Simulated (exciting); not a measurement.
# The S L₂,₃ absorption edge of PbS, electron and core hole interacting

PbS in the orthorhombic space group Cmcm, with a = 4.160 Å, b = 11.983 Å and c = 4.279 Å. The absorbing S atom has five Pb at 2.69 to 2.99 Å as nearest neighbours. The S L₂,₃ edge comes from the Bethe–Salpeter equation on LDA bands in exciting, an all-electron program, with 36 empty bands on 3 × 3 × 3 k-points and a Lorentzian half width of 0.45 eV. The curves differ in how much of the interaction between the excited electron and the core hole they keep.

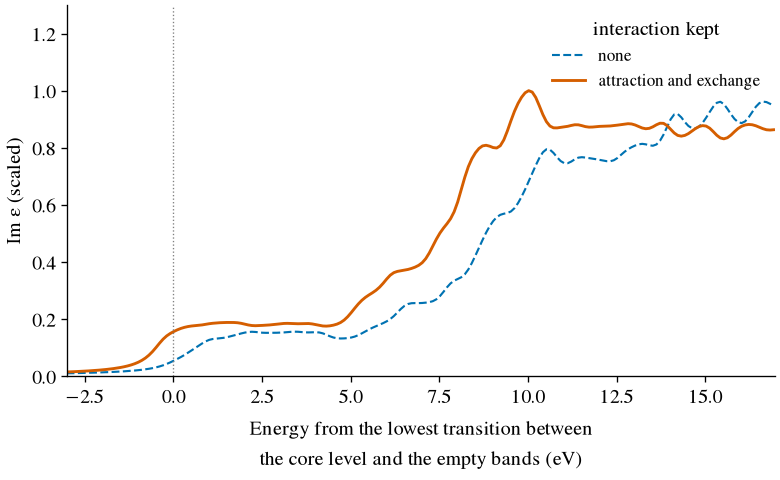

The first bright line lies 0.3 eV below the plot's zero, too little on such a mesh to tell whether the core hole binds the electron. On 27 k-points such energies aren't converged. With 27 k-points the small features at higher energy aren't all real. Absolute edge energies aren't given, since Kohn–Sham levels miss them by far. The cell comes from a calculation, not from diffraction.

Measured cost of this study's runs, whether or not they are used above (exciting, LDA, LAPW, PbS, 4 atoms, k-mesh 3×3×3), on shared hosts:

| run | empty bands | hardware | runs | wall time |
| --- | --- | --- | --- | --- |
| SCF | – | 4 MPI ranks of Intel Xeon at 2.70GHz | 2 | 33 to 39 s each |
| core-level BSE | 36 | 4 MPI ranks of Intel Xeon at 2.70GHz | 1 | 28 min |
| independent-particle core spectrum, from stored matrix elements | 36 | 4 threads of Intel Xeon at 2.70GHz | 1 | 3 s |

Each time is that of one step. Some steps read the files of earlier runs, which need not all be listed here.
